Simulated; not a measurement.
# Counting the atoms in a cell of ZnCu₂SiTe₄

ZnCu₂SiTe₄, tetragonal, space group I4̄2m (No. 121); a = 5.940 Å and c = 11.781 Å. The picture shows the structure after relaxing cell and atoms with PBEsol.

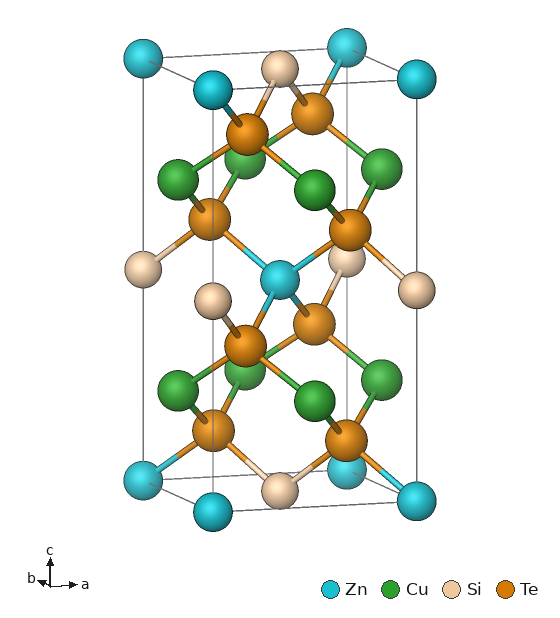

An atom on a face belongs half to this cell, one on an edge a quarter and one at a corner an eighth, since the neighbouring cells share it. That gives:

| element | place | drawn | share of each | atoms |
| --- | --- | --- | --- | --- |
| Zn | at a corner | 8 | 1/8 | 1 |
| Zn | inside | 1 | 1 | 1 |
| Cu | on a face | 8 | 1/2 | 4 |
| Si | on an edge | 4 | 1/4 | 1 |
| Si | on a face | 2 | 1/2 | 1 |
| Te | inside | 8 | 1 | 8 |

So the cell holds 2 Zn, 4 Cu, 2 Si and 8 Te, which is two formula units of ZnCu₂SiTe₄.

Its volume is 415.65 Å³ and the atoms in it weigh 1461.91 u, so the density is 1461.91 × 1.6605 / 415.65 = 5.84 g/cm³.

The run says nothing on whether this crystal structure is the stable one.

Run time: 1.8 min on 4 threads of AMD EPYC 9R14 (Zen 4), shared host (cell relaxation, PBEsol, ZnCu2SiTe4, 8 atoms, k-mesh 10×10×10, cutoff 420 eV).
